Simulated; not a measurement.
# TaGeMo3: one candidate of a structure search, part 2 of 3

Aim: relax a trial structure of TaGeMo3 and see where it ends.

DFT PBE, scalar-relativistic, plane waves, PAW. Earlier steps stand in the parts before.

## (3) Rough relaxation on the coarse mesh

input.yaml reads:

```yaml
crystal:
  lattice:
    - [4.39679568, 0.0, 0.0]
    - [0.0, 4.39679568, 0.0]
    - [0.0, 0.0, 4.39679568]
  atoms:
    - { symbol: Ta, position: [0.0, 0.0, 0.0] }
    - { symbol: Ge, position: [0.5, 0.5, 0.5] }
    - { symbol: Mo, position: [0.5, 0.0, 0.0] }
    - { symbol: Mo, position: [0.0, 0.5, 0.0] }
    - { symbol: Mo, position: [0.0, 0.0, 0.5] }
basis:
  ecutwfc: 420
kpoints:
  mp_grid: { grid: [4, 4, 4] }
hamiltonian:
  xc: pbe
scf:
  occupations: { method: gaussian, width: 0.1 }
  lower_state_search: "off"
output:
  forces: true
  stress: true
  eigenvalues: true
relax:
  adjacent_minimum: "off"
  f_tol: 0.04
  max_steps: 70
  cell: { stress_tol: 0.4 }
```

Launch:

```
> dft run input.yaml --threads 1 --pin off --max-ram 2560MiB --backend cpu --events-out ev --progress --plain --runs-dir out
```

Standard output:

```text
Warning: RAYON_NUM_THREADS=1 ignored (pool sized by the plan → 1); use --threads N
Engine: dft, x86_64-unknown-linux-gnu
Pseudopotentials: kind: paw
Pseudopotential: Ta, paw, valence charge 13, recommended cutoff 420 eV (normal), Ta.paw
Pseudopotential: Ge, paw, valence charge 14, recommended cutoff 420 eV (normal), Ge.paw
Pseudopotential: Mo, paw, valence charge 14, recommended cutoff 420 eV (normal), Mo.paw
Functional definition: PBE
  parameter kappa = 0.804
  parameter beta = 0.06672455060314922
  exchange = pbe_x(kappa = kappa, mu = beta*pi^2/3)
  correlation = pbe_c(beta = beta)
Crystal: 5 atoms, lattice volume = 84.998 Å³
Basis set: ecut = 420 eV, 1647 PW (Γ), exchange–correlation on 60×60×60 points (8 copies of the dense FFT grid, shifted against one another)
Bands: 42, of which v1, the nominal top of the filled ones, is band 35 counted from 1 (34 counted from 0)
Symmetry: 48 space group operations
Space group: Pm-3m (ITA 221), of the structure as read, at distance tolerance 4.4e-5 Å
k-points: 10 of 64
Non-local potential: Ta, projectors of the file, l = 0: 3, l = 1: 2, l = 2: 2, l = 3: 1
Non-local potential: Ge, projectors of the file, l = 0: 2, l = 1: 2, l = 2: 3, l = 3: 1
Non-local potential: Mo, projectors of the file, l = 0: 3, l = 1: 2, l = 2: 2, l = 3: 1
PAW form: soft (Blöchl's): semilocal exchange-correlation on the pseudo side does not see the compensation charge
PAW one-centre angular grid: Ta, 590 points (default); XC on 64 Gauss nodes
PAW one-centre angular grid: Ge, 590 points (default); XC on 64 Gauss nodes
PAW one-centre angular grid: Mo, 590 points (default); XC on 64 Gauss nodes
Initial density: superposition of atomic densities (neutral atoms: chi_scale 0, normalization atom), corrected by the library's trained network
Initial wavefunctions: pseudopotential atomic-orbital guess
Functional: x = pbe(κ = 0.804, μ = 0.2195149727645171), c = pbe(β = 0.06672455060314922)
SCF iter   1: F=—  HF=-29083.305321 eV  |F-HF|=—  |Δ(HF+E_count)|=         —  Δρ=2.70e-2  dr2=9.05e-1  ethr=1.77e-3  ⟨swp⟩=5.2  Hψ=1602  notcnv=0
preconditioner: auto → Kerker (q_TF=auto, 2.635 Å⁻¹)  [metal: Δε(μ)=0.072 eV  Ē_g=5.019 eV  σ=0.100 eV  W_gap=0.38  n_scr=26 (ndim 8)  ℏωp=20.9 eV  f_vac=0.000  D(μ)=7.54/eV (n_scr^D=80)]
SCF iter   2: F=—  HF=-29083.136252 eV  |F-HF|=—  |Δ(HF+E_count)|=   1.69e-1  Δρ=1.30e-2  dr2=2.09e-1  ethr=1.31e-3  ⟨swp⟩=1.8  Hψ=519  notcnv=0  defer=9
SCF iter   3: F=—  HF=-29083.083674 eV  |F-HF|=—  |Δ(HF+E_count)|=   5.26e-2  Δρ=2.51e-3  dr2=9.17e-3  ethr=3.03e-4  ⟨swp⟩=2.0  Hψ=562  notcnv=0  defer=12
SCF iter   4: F=—  HF=-29083.081923 eV  |F-HF|=—  |Δ(HF+E_count)|=   1.75e-3  Δρ=6.22e-4  dr2=2.97e-4  ethr=1.33e-5  ⟨swp⟩=2.0  Hψ=654  notcnv=0  defer=13
SCF iter   5: F=—  HF=-29083.081646 eV  |F-HF|=—  |Δ(HF+E_count)|=   2.76e-4  Δρ=3.01e-4  dr2=8.59e-5  ethr=4.30e-7  ⟨swp⟩=2.0  Hψ=588  notcnv=0  defer=15
SCF iter   6: F=—  HF=-29083.081834 eV  |F-HF|=—  |Δ(HF+E_count)|=   1.88e-4  Δρ=9.79e-5  dr2=9.65e-6  ethr=1.25e-7  ⟨swp⟩=2.0  Hψ=584  notcnv=0  defer=15
SCF iter   7: F=—  HF=-29083.081834 eV  |F-HF|=—  |Δ(HF+E_count)|=   6.17e-7  Δρ=2.61e-5  dr2=7.62e-7  ethr=1.40e-8  ⟨swp⟩=1.6  Hψ=436  notcnv=0  defer=15
SCF iter   8: F=-29083.081834 eV  HF=-29083.081834 eV  |F-HF|=1.09e-8  |Δ(HF+E_count)|=   4.68e-8  Δρ=4.44e-6  dr2=1.71e-8  ethr=1.45e-10  ⟨swp⟩=10.2  Hψ=1587  notcnv=0
SCF 1 converged in 8 iterations: F = -29083.081834 eV  dr2 = 1.71e-8
relax step   1: F+E_penalty+E_count = -29083.08183366 eV  Δ(F+E_penalty+E_count) = +0.000e0 eV  max|allowed force component| = 9.866e-29 eV/Å  Δτ_max = 0.0000 Å  P = +43.618 GPa  Ω = 84.998 Å³  (8 SCF iters, dr2 threshold 1.00e-7 eV, accepted)
Crystal: 5 atoms, lattice volume = 98.045 Å³
Basis set: ecut = 420 eV, 1935 PW (Γ), exchange–correlation on 60×60×60 points (8 copies of the dense FFT grid, shifted against one another)
Initial density: handed on by an earlier stage of this run
Initial wavefunctions: those handed on with the density
iter 1 solved again at ethr=1.89e-3 eV; its pass at ethr=3.10e-3 eV (dr2=1.30e0 eV) is discarded
SCF iter   1: F=—  HF=-29085.490754 eV  |F-HF|=—  |Δ(HF+E_count)|=         —  Δρ=2.08e-2  dr2=1.30e0  ethr=1.89e-3  ⟨swp⟩=1.0  Hψ=2219  notcnv=0
preconditioner: auto → Kerker (q_TF=auto, 2.573 Å⁻¹)  [metal: Δε(μ)=0.074 eV  Ē_g=4.296 eV  σ=0.100 eV  W_gap=0.40  n_scr=26 (ndim 8)  ℏωp=19.5 eV  f_vac=0.000  D(μ)=6.49/eV (n_scr^D=80)]
SCF iter   2: F=—  HF=-29085.291819 eV  |F-HF|=—  |Δ(HF+E_count)|=   1.99e-1  Δρ=1.06e-2  dr2=3.64e-1  ethr=1.89e-3  ⟨swp⟩=2.2  Hψ=596  notcnv=0
SCF iter   3: F=—  HF=-29085.215665 eV  |F-HF|=—  |Δ(HF+E_count)|=   7.62e-2  Δρ=2.10e-3  dr2=9.64e-3  ethr=5.28e-4  ⟨swp⟩=2.5  Hψ=677  notcnv=0  defer=5
SCF iter   4: F=—  HF=-29085.213984 eV  |F-HF|=—  |Δ(HF+E_count)|=   1.68e-3  Δρ=8.03e-4  dr2=7.44e-4  ethr=1.40e-5  ⟨swp⟩=2.0  Hψ=608  notcnv=0  defer=6
SCF iter   5: F=—  HF=-29085.213083 eV  |F-HF|=—  |Δ(HF+E_count)|=   9.02e-4  Δρ=3.79e-4  dr2=2.32e-4  ethr=1.08e-6  ⟨swp⟩=2.0  Hψ=592  notcnv=0  defer=6
SCF iter   6: F=—  HF=-29085.213121 eV  |F-HF|=—  |Δ(HF+E_count)|=   3.85e-5  Δρ=1.16e-4  dr2=1.47e-5  ethr=3.36e-7  ⟨swp⟩=2.0  Hψ=506  notcnv=0  defer=6
SCF iter   7: F=—  HF=-29085.213120 eV  |F-HF|=—  |Δ(HF+E_count)|=   7.29e-7  Δρ=3.53e-5  dr2=1.37e-6  ethr=2.13e-8  ⟨swp⟩=2.0  Hψ=564  notcnv=0  defer=6
SCF iter   8: F=-29085.213120 eV  HF=-29085.213120 eV  |F-HF|=6.02e-8  |Δ(HF+E_count)|=   9.95e-8  Δρ=7.80e-6  dr2=6.89e-8  ethr=7.25e-10  ⟨swp⟩=9.4  Hψ=1610  notcnv=0
SCF 2 converged in 8 iterations: F = -29085.213120 eV  dr2 = 6.89e-8
relax step   2: F+E_penalty+E_count = -29085.21312018 eV  Δ(F+E_penalty+E_count) = -2.131e0 eV  max|allowed force component| = 5.864e-30 eV/Å  Δτ_max = 0.0000 Å  P = +12.463 GPa  Ω = 98.045 Å³  energy of the carried Pulay correction = -4.274e-3 eV  (8 SCF iters, dr2 threshold 5.00e-7 eV, accepted)
Crystal: 5 atoms, lattice volume = 104.445 Å³
Basis set: ecut = 420 eV, 2007 PW (Γ), exchange–correlation on 60×60×60 points (8 copies of the dense FFT grid, shifted against one another)
iter 1 solved again at ethr=3.21e-4 eV; its pass at ethr=3.10e-3 eV (dr2=2.21e-1 eV) is discarded
SCF iter   1: F=—  HF=-29085.573621 eV  |F-HF|=—  |Δ(HF+E_count)|=         —  Δρ=8.67e-3  dr2=2.22e-1  ethr=3.21e-4  ⟨swp⟩=1.1  Hψ=2207  notcnv=0
preconditioner: auto → Kerker (q_TF=auto, 2.546 Å⁻¹)  [metal: Δε(μ)=0.058 eV  Ē_g=4.029 eV  σ=0.100 eV  W_gap=0.32  n_scr=26 (ndim 8)  ℏωp=18.9 eV  f_vac=0.000  D(μ)=8.04/eV (n_scr^D=80)]
SCF iter   2: F=—  HF=-29085.542787 eV  |F-HF|=—  |Δ(HF+E_count)|=   3.08e-2  Δρ=3.79e-3  dr2=4.04e-2  ethr=3.21e-4  ⟨swp⟩=2.0  Hψ=491  notcnv=0
SCF iter   3: F=—  HF=-29085.535760 eV  |F-HF|=—  |Δ(HF+E_count)|=   7.03e-3  Δρ=7.66e-4  dr2=8.69e-4  ethr=5.86e-5  ⟨swp⟩=2.2  Hψ=570  notcnv=0
SCF iter   4: F=—  HF=-29085.535648 eV  |F-HF|=—  |Δ(HF+E_count)|=   1.13e-4  Δρ=2.40e-4  dr2=4.20e-5  ethr=1.26e-6  ⟨swp⟩=2.0  Hψ=601  notcnv=0
SCF iter   5: F=—  HF=-29085.535532 eV  |F-HF|=—  |Δ(HF+E_count)|=   1.16e-4  Δρ=8.85e-5  dr2=1.15e-5  ethr=6.08e-8  ⟨swp⟩=2.0  Hψ=600  notcnv=0
SCF iter   6: F=—  HF=-29085.535531 eV  |F-HF|=—  |Δ(HF+E_count)|=   9.08e-7  Δρ=3.08e-5  dr2=1.06e-6  ethr=1.67e-8  ⟨swp⟩=2.0  Hψ=565  notcnv=0
SCF iter   7: F=-29085.535531 eV  HF=-29085.535531 eV  |F-HF|=2.60e-8  |Δ(HF+E_count)|=   1.55e-7  Δρ=9.63e-6  dr2=9.50e-8  ethr=7.25e-10  ⟨swp⟩=5.5  Hψ=1472  notcnv=0
SCF 3 converged in 7 iterations: F = -29085.535531 eV  dr2 = 9.50e-8
relax step   3: F+E_penalty+E_count = -29085.53553074 eV  Δ(F+E_penalty+E_count) = -3.224e-1 eV  max|allowed force component| = 2.677e-29 eV/Å  Δτ_max = 0.0000 Å  P = +4.211 GPa  Ω = 104.445 Å³  energy of the carried Pulay correction = -6.158e-3 eV  (7 SCF iters, dr2 threshold 5.00e-7 eV, accepted)
Crystal: 5 atoms, lattice volume = 110.242 Å³
Basis set: ecut = 420 eV, 2109 PW (Γ), exchange–correlation on 60×60×60 points (8 copies of the dense FFT grid, shifted against one another)
iter 1 solved again at ethr=2.58e-4 eV; its pass at ethr=3.10e-3 eV (dr2=1.78e-1 eV) is discarded
SCF iter   1: F=—  HF=-29085.610621 eV  |F-HF|=—  |Δ(HF+E_count)|=         —  Δρ=7.60e-3  dr2=1.78e-1  ethr=2.58e-4  ⟨swp⟩=1.1  Hψ=2013  notcnv=0  defer=1
preconditioner: auto → Kerker (q_TF=auto, 2.523 Å⁻¹)  [metal: Δε(μ)=0.038 eV  Ē_g=3.794 eV  σ=0.100 eV  W_gap=0.20  n_scr=26 (ndim 8)  ℏωp=18.4 eV  f_vac=0.000  D(μ)=10.42/eV (n_scr^D=122)]
SCF iter   2: F=—  HF=-29085.586671 eV  |F-HF|=—  |Δ(HF+E_count)|=   2.40e-2  Δρ=3.14e-3  dr2=2.64e-2  ethr=2.58e-4  ⟨swp⟩=2.0  Hψ=490  notcnv=0
SCF iter   3: F=—  HF=-29085.582530 eV  |F-HF|=—  |Δ(HF+E_count)|=   4.14e-3  Δρ=8.07e-4  dr2=8.54e-4  ethr=3.82e-5  ⟨swp⟩=2.0  Hψ=511  notcnv=0
SCF iter   4: F=—  HF=-29085.582434 eV  |F-HF|=—  |Δ(HF+E_count)|=   9.57e-5  Δρ=1.58e-4  dr2=2.21e-5  ethr=1.24e-6  ⟨swp⟩=2.0  Hψ=600  notcnv=0
SCF iter   5: F=—  HF=-29085.582217 eV  |F-HF|=—  |Δ(HF+E_count)|=   2.17e-4  Δρ=7.61e-5  dr2=8.82e-6  ethr=3.20e-8  ⟨swp⟩=2.0  Hψ=606  notcnv=0
SCF iter   6: F=—  HF=-29085.582217 eV  |F-HF|=—  |Δ(HF+E_count)|=   7.37e-7  Δρ=2.27e-5  dr2=5.71e-7  ethr=1.28e-8  ⟨swp⟩=2.1  Hψ=554  notcnv=0
SCF iter   7: F=-29085.582217 eV  HF=-29085.582217 eV  |F-HF|=1.77e-8  |Δ(HF+E_count)|=   9.44e-8  Δρ=7.39e-6  dr2=6.51e-8  ethr=7.25e-10  ⟨swp⟩=5.7  Hψ=1481  notcnv=0
SCF 4 converged in 7 iterations: F = -29085.582217 eV  dr2 = 6.51e-8
relax step   4: F+E_penalty+E_count = -29085.58221664 eV  Δ(F+E_penalty+E_count) = -4.669e-2 eV  max|allowed force component| = 1.451e-29 eV/Å  Δτ_max = 0.0000 Å  P = -1.295 GPa  Ω = 110.242 Å³  energy of the carried Pulay correction = -7.758e-3 eV  (7 SCF iters, dr2 threshold 5.00e-7 eV, accepted)
Crystal: 5 atoms, lattice volume = 108.708 Å³
Basis set: ecut = 420 eV, 2103 PW (Γ), exchange–correlation on 60×60×60 points (8 copies of the dense FFT grid, shifted against one another)
iter 1 solved again at ethr=1.67e-5 eV; its pass at ethr=3.10e-3 eV (dr2=1.15e-2 eV) is discarded
SCF iter   1: F=—  HF=-29085.590700 eV  |F-HF|=—  |Δ(HF+E_count)|=         —  Δρ=1.98e-3  dr2=1.16e-2  ethr=1.67e-5  ⟨swp⟩=1.1  Hψ=1846  notcnv=0
preconditioner: auto → Kerker (q_TF=auto, 2.529 Å⁻¹)  [metal: Δε(μ)=0.033 eV  Ē_g=3.884 eV  σ=0.100 eV  W_gap=0.18  n_scr=26 (ndim 8)  ℏωp=18.5 eV  f_vac=0.000  D(μ)=11.03/eV (n_scr^D=146)]
SCF iter   2: F=—  HF=-29085.589151 eV  |F-HF|=—  |Δ(HF+E_count)|=   1.55e-3  Δρ=8.08e-4  dr2=1.59e-3  ethr=1.67e-5  ⟨swp⟩=1.9  Hψ=482  notcnv=0
SCF iter   3: F=—  HF=-29085.588907 eV  |F-HF|=—  |Δ(HF+E_count)|=   2.44e-4  Δρ=2.06e-4  dr2=4.84e-5  ethr=2.30e-6  ⟨swp⟩=2.0  Hψ=512  notcnv=0
SCF iter   4: F=—  HF=-29085.588754 eV  |F-HF|=—  |Δ(HF+E_count)|=   1.53e-4  Δρ=4.23e-5  dr2=1.21e-6  ethr=7.01e-8  ⟨swp⟩=2.0  Hψ=600  notcnv=0
iter 5 did not close the SCF: its close was put off for the readings that it lacked (scf_convergence_deferred on its scf_iter line)
SCF iter   5: F=-29085.588752 eV  HF=-29085.588752 eV  |F-HF|=3.24e-8  |Δ(HF+E_count)|=   1.89e-6  Δρ=1.83e-5  dr2=3.39e-7  ethr=1.76e-9  ⟨swp⟩=2.0  Hψ=608  notcnv=0
SCF iter   6: F=-29085.588752 eV  HF=-29085.588752 eV  |F-HF|=1.51e-8  |Δ(HF+E_count)|=   2.21e-8  Δρ=4.59e-6  dr2=2.98e-8  ethr=4.91e-10  ⟨swp⟩=2.7  Hψ=1630  notcnv=0
the search or the solves at the SCF's close seem to have found levels that the self-consistency loop had missed (the run counts 2). By its estimate they hold under 1e-12 electrons; where the run keeps them, the occupations were computed again with them
SCF 5 converged in 6 iterations: F = -29085.588752 eV  dr2 = 2.98e-8
relax step   5: F+E_penalty+E_count = -29085.58875201 eV  Δ(F+E_penalty+E_count) = -6.535e-3 eV  max|allowed force component| = 1.162e-29 eV/Å  Δτ_max = 0.0000 Å  P = +0.027 GPa  Ω = 108.708 Å³  energy of the carried Pulay correction = -7.344e-3 eV  (6 SCF iters, dr2 threshold 5.00e-7 eV, accepted)
Basis set: ecut = 420 eV, 2103 PW (Γ), exchange–correlation on 64×64×64 points (8 copies of the dense FFT grid, shifted against one another)
Initial wavefunctions: pseudopotential atomic-orbital guess (no wavefunctions were taken with the density)
iter 1 solved again at ethr=3.61e-7 eV; its pass at ethr=3.10e-3 eV (dr2=2.49e-4 eV) is discarded
SCF iter   1: F=—  HF=-29085.572649 eV  |F-HF|=—  |Δ(HF+E_count)|=         —  Δρ=2.53e-3  dr2=2.28e-4  ethr=3.61e-7  ⟨swp⟩=2.2  Hψ=2501  notcnv=0
preconditioner: auto → Kerker (q_TF=auto, 2.529 Å⁻¹)  [metal: Δε(μ)=0.030 eV  Ē_g=3.878 eV  σ=0.100 eV  W_gap=0.16  n_scr=26 (ndim 8)  ℏωp=18.5 eV  f_vac=0.000  D(μ)=10.85/eV (n_scr^D=146)]
SCF iter   2: F=—  HF=-29085.596888 eV  |F-HF|=—  |Δ(HF+E_count)|=   2.42e-2  Δρ=1.29e-3  dr2=5.05e-5  ethr=3.31e-7  ⟨swp⟩=2.0  Hψ=602  notcnv=0
SCF iter   3: F=—  HF=-29085.604855 eV  |F-HF|=—  |Δ(HF+E_count)|=   7.97e-3  Δρ=2.83e-4  dr2=4.25e-6  ethr=7.33e-8  ⟨swp⟩=2.0  Hψ=549  notcnv=0
SCF iter   4: F=—  HF=-29085.605243 eV  |F-HF|=—  |Δ(HF+E_count)|=   3.88e-4  Δρ=2.18e-5  dr2=3.62e-7  ethr=6.17e-9  ⟨swp⟩=2.0  Hψ=598  notcnv=0
SCF iter   5: F=—  HF=-29085.605243 eV  |F-HF|=—  |Δ(HF+E_count)|=   2.45e-7  Δρ=7.29e-6  dr2=8.75e-8  ethr=5.25e-10  ⟨swp⟩=2.0  Hψ=503  notcnv=0
SCF iter   6: F=—  HF=-29085.605243 eV  |F-HF|=—  |Δ(HF+E_count)|=   7.65e-9  Δρ=2.12e-6  dr2=9.20e-9  ethr=1.27e-10  ⟨swp⟩=2.0  Hψ=573  notcnv=0
SCF iter   7: F=-29085.605243 eV  HF=-29085.605243 eV  |F-HF|=4.40e-10  |Δ(HF+E_count)|=  3.93e-10  Δρ=7.35e-7  dr2=1.10e-9  ethr=4.64e-12  ⟨swp⟩=4.0  Hψ=1264  notcnv=0
SCF 6 converged in 7 iterations: F = -29085.605243 eV  dr2 = 1.10e-9
relax step   6: F+E_penalty+E_count = -29085.60524280 eV  Δ(F+E_penalty+E_count) = -1.649e-2 eV  max|allowed force component| = 4.181e-30 eV/Å  Δτ_max = 0.0000 Å  P = +0.273 GPa  Ω = 108.708 Å³  stress off target by 2.73e-1 GPa  SCF on the basis re-selected at this cell (its energy is not comparable with the rows above)  (7 SCF iters)
basis re-selected at this cell: Δ(F+E_penalty+E_count) = -1.649e-2 eV, ΔP = +0.245 GPa vs the last step (what re-selecting the basis moved, of the pressure what is left beyond the Pulay correction that the steps carried, after the strain that the cell walked since its last selection, with what the two solves' SCF thresholds leave and, on support functions, any second-order correction that the steps lacked; it is no measure of the basis error at this ecutwfc). The dense FFT grid was sized anew with the basis: this SCF ran on 32×32×32 points, the steps before it on 30×30×30, so part of this shift can come from that change (see relax.cell in the input reference). This SCF's stress stands 2.73e-1 GPa from its target on what of the cell is left free (relax.cell.stress_tol is 4.00e-1 GPa) and its largest allowed force component is 4.18e-30 eV/Å (relax.f_tol is 4.00e-2 eV/Å): within both
SCF converged after 7 iterations
Free energy (F): -29085.605243 eV
Harris-Foulkes:  -29085.605243 eV  (|F-HF|=4.40e-10)
Internal energy: -29085.551023 eV  (E = F + TS)
E sigma→0 (E₀):  -29085.578133 eV
Entropy (-TS):   -0.054220 eV (-10.844 meV/atom)
Fermi energy:    13.139334 eV
--- Per-component energies (eV) ---
  E_band       = -744.107515
  E_kinetic    = 1796.545359
  E_local      = -6692.110803  (includes V_loc(G=0)·N_el)
  E_nonlocal   = 871.934479
  E_hartree    = 2540.481134
  E_xc         = -836.582374
  E_vxc        = -944.849921  (∫ρ·V_xc dr)
  E_paw        = -20021.429169  (= ΣΔE_a)
  E_vpaw       = -856.590838  (= ΣTr[D̂ρ^β])
  E_aug_tail   = 0.000625  (compensation charges beyond the density's cutoff)
  E_ewald      = -6744.390274
  E_smearing   = -0.054220  (= −TS)
  E_closure    = -0.000000  (closes the sum)
  Σ components = -29085.605243   (vs F -29085.605243, Δ=0.00e0)
--- Forces (eV/Å), atoms counted from 1 ---
  atom   1  Ta     0.00000000     0.00000000     0.00000000
  atom   2  Ge     0.00000000     0.00000000    -0.00000000
  atom   3  Mo    -0.00000000    -0.00000000     0.00000000
  atom   4  Mo    -0.00000000     0.00000000     0.00000000
  atom   5  Mo     0.00000000     0.00000000    -0.00000000
  max |Σ_I F_I| component: 5.52e-30 eV/Å
--- Stress (GPa, compression-positive) ---
        0.272691       0.000000      -0.000000
        0.000000       0.272691       0.000000
       -0.000000       0.000000       0.272691
  P = ⅓ Tr σ = 0.2727 GPa (2.727 kbar)
--- Band table (eV; the first three rows and the last of 10) ---
  k-point 0: bands = ["-53.8501", "-47.8589", "-47.8589", "-47.8535", "-23.0589", "-23.0589", "-23.0589", "-21.9108", "-21.9108", "-21.9108", "-21.9093", "-21.9093", "-21.9093", "-19.6017", "-19.6017", "-19.6017", "-11.3248", "-11.3248", "-11.3248", "-11.3238", "-11.3238", "4.6974", "8.5093", "8.6752", "8.6752", "8.6752", "9.2662", "9.2662", "11.2288", "11.2288", "12.6768", "12.6768", "12.6768", "13.0768", "13.2005", "13.2005", "13.2005", "14.6236", "14.6236", "14.6236", "14.7363", "17.1826"]
  k-point 1: bands = ["-53.8478", "-47.8634", "-47.8589", "-47.8549", "-23.0500", "-23.0500", "-22.7149", "-21.9187", "-21.9177", "-21.9177", "-21.9115", "-21.9100", "-21.9100", "-20.0495", "-19.6075", "-19.6075", "-11.3248", "-11.3247", "-11.3247", "-11.3237", "-11.3235", "4.9744", "8.4373", "8.7332", "9.0569", "9.0569", "9.3041", "10.2707", "10.5261", "11.5834", "12.0741", "12.0741", "12.3321", "13.0311", "13.4009", "13.4009", "14.0018", "14.3004", "14.6245", "14.7943", "14.7943", "17.0842"]
  k-point 2: bands = ["-53.8455", "-47.8690", "-47.8589", "-47.8552", "-23.0410", "-23.0410", "-22.1395", "-21.9991", "-21.9254", "-21.9254", "-21.9121", "-21.9099", "-21.9099", "-20.6551", "-19.6133", "-19.6133", "-11.3248", "-11.3246", "-11.3246", "-11.3236", "-11.3232", "5.3294", "8.0352", "8.7944", "9.3390", "9.5507", "9.5507", "10.0301", "12.0531", "12.0531", "12.1422", "12.1724", "12.4217", "12.4217", "12.8629", "13.2128", "13.5199", "13.5971", "14.6254", "15.4434", "15.8081", "15.8081"]
  k-point 9: bands = ["-53.8364", "-47.8690", "-47.8690", "-47.8690", "-22.2040", "-22.1066", "-22.1066", "-21.9941", "-21.9941", "-21.9941", "-21.8584", "-21.8584", "-21.8584", "-20.7308", "-20.7308", "-20.7308", "-11.3251", "-11.3251", "-11.3251", "-11.3229", "-11.3229", "5.5590", "10.4924", "10.4924", "10.4924", "10.8010", "10.8010", "10.8010", "12.1063", "12.1063", "12.1063", "12.8107", "13.0872", "13.1729", "13.1729", "13.1729", "13.7371", "13.7371", "14.5089", "14.5089", "14.5089", "14.5104"]
--- Relaxed structure (5 steps of the walk, 5 accepted, 1 SCFs on fresh bases) ---
  F+E_penalty+E_count = -29085.60524280 eV   max|allowed force component| = 4.181e-30 eV/Å   (the final SCF, on the basis selected at the relaxed cell)
  cell:  # Å, volume = 108.7085 Å³
    - [4.7725933947398875, 1.1234591342258874e-33, -4.493836536903551e-34]
    - [2.1506217712324133e-33, 4.7725933947398875, -2.5679065925163143e-34]
    - [-1.9259299443872367e-34, -2.5679065925163143e-34, 4.7725933947398875]
  atoms:
    - { symbol: Ta, position: [7.358909856303761e-34, 2.9202023239312057e-35, -1.460101161964988e-34] }
    - { symbol: Ge, position: [0.5, 0.5, 0.5] }
    - { symbol: Mo, position: [0.5, 4.672323718288317e-34, 3.3142282405143226e-48] }
    - { symbol: Mo, position: [-1.0746344552061706e-33, 0.5, -8.760606971789796e-35] }
    - { symbol: Mo, position: [-2.5697780450581518e-34, -4.380303485895014e-34, 0.5] }
```

Run time: 12 s. Hardware: 1 thread of AMD EPYC 7R32 (Zen 2), shared host; peak memory 0.44 GiB.

Step by step:

```csv
step,E - E(step 1) (eV/cell),largest force component (eV/Å),pressure (GPa),volume (Å³)
1,0.0000,0.0000,43.62,85.00
2,-2.1313,0.0000,12.46,98.04
3,-2.4537,0.0000,4.21,104.45
4,-2.5004,0.0000,-1.29,110.24
5,-2.5069,0.0000,0.03,108.71
6,-2.5234,0.0000,0.27,108.71
```

Step 1 is the start. Step 6 repeats the geometry before it on a plane-wave basis chosen anew for that cell, so its energy need not be comparable with the rows above.

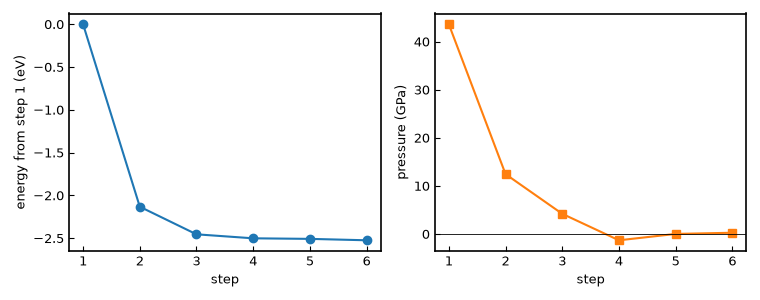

Energy and pressure along the relaxation.

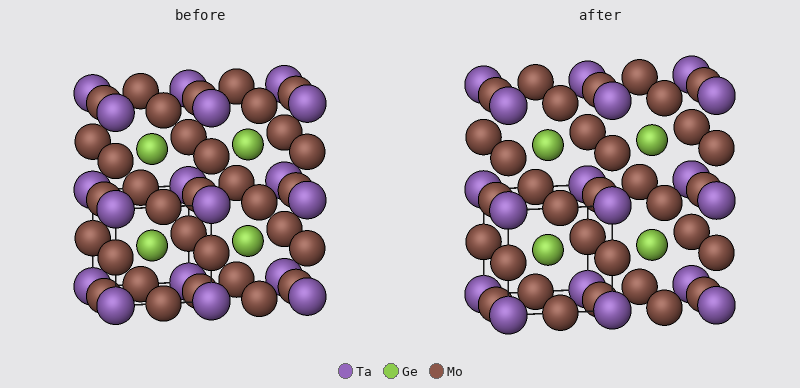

Before and after, at one scale.

|  | before | after | change |
| --- | --- | --- | --- |
| a (Å) | 4.397 | 4.773 | +8.5 % |
| b (Å) | 4.397 | 4.773 | +8.5 % |
| c (Å) | 4.397 | 4.773 | +8.5 % |
| volume (Å³/atom) | 17.00 | 21.74 | +27.9 % |
| shortest distance (Å) | 2.198 | 2.386 | +8.5 % |
| space group (0.01 Å) | Pm-3m | Pm-3m | same |

Forces and stress were held to the start's 48 operations: a distortion of lower symmetry was not tested.

(Part 2 of 3 ends here.)
